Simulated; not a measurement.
The input:

```yaml
crystal:
  lattice:
    - [5.87, 0.0, 0.0]
    - [0.0, 5.87, 0.0]
    - [0.0, 0.0, 5.87]
  atoms:
    - { symbol: Pb, position: [0.5, 0.5, 0.5] }
    - { symbol: Cs, position: [0.0, 0.0, 0.0] }
    - { symbol: Br, position: [0.5, 0.5, 0.0] }
    - { symbol: Br, position: [0.5, 0.0, 0.5] }
    - { symbol: Br, position: [0.0, 0.5, 0.5] }
hamiltonian:
  xc: pbesol
  pseudopotentials: { kind: paw_fr }
magnetization:
  noncollinear: true
  spin_orbit: true
kpoints:
  mp_grid: { grid: [5, 5, 5] }
  band_path:
    path:
      - [[0.0, 0.0, 0.0], [0.0, 0.5, 0.0], [0.5, 0.5, 0.0], [0.0, 0.0, 0.0], [0.5, 0.5, 0.5], [0.0, 0.5, 0.0]]
      - [[0.5, 0.5, 0.0], [0.5, 0.5, 0.5]]
    npoints: 14
scf:
  occupations: { method: fermi_dirac, width: 0.05 }
  n_extra_bands: 12
output:
  forces: true
  stress: true
  eigenvalues: true
  fatbands: false
```

System: cubic perovskite-type CsPbBr$_{3}$, space group Pm-3m (No. 221), 5 atoms in the cell.

Level of theory: PBEsol, built-in PAW, spin-orbit coupling, no magnetisation, 5×5×5 k mesh, 420 eV cutoff, Fermi-Dirac smearing of 0.05 eV.

What does the calculation give for the electronic structure? The path is Γ–X–M–Γ–R–X|M–R.

The bands leave a gap. The gap along this path is 0.22 eV and direct: both edges lie at R. The top valence band spans 2.0 eV and the lowest conduction band 3.2 eV. The direct gaps are 0.22 eV at R, 3.62 eV at X and 4.77 eV at Γ.

The PAW data sets were made with another functional. LDA, GGA and most meta-GGA functionals understate gaps. CsPbBr3 is cubic only at high temperature; at room temperature it is distorted.

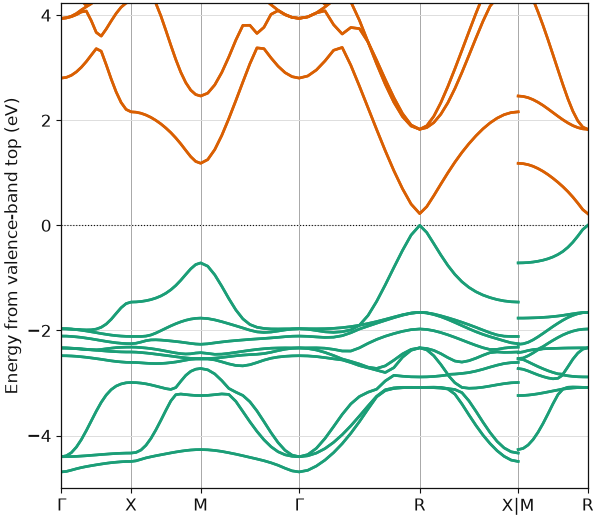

Band structure. Energies are counted from the top of the valence band.

Time and hardware: the PBEsol band structure with spin-orbit coupling behind this (5 atoms in its input) took 2 min of wall time on 2 threads of Arm Neoverse V1, with a peak memory of 1.3 GiB. Command: `dft run input.yaml --threads 2 --pin off --max-ram 5632MiB --backend cpu --events-out ev --progress --plain --runs-dir out`. The host was shared, and the program was a development build.
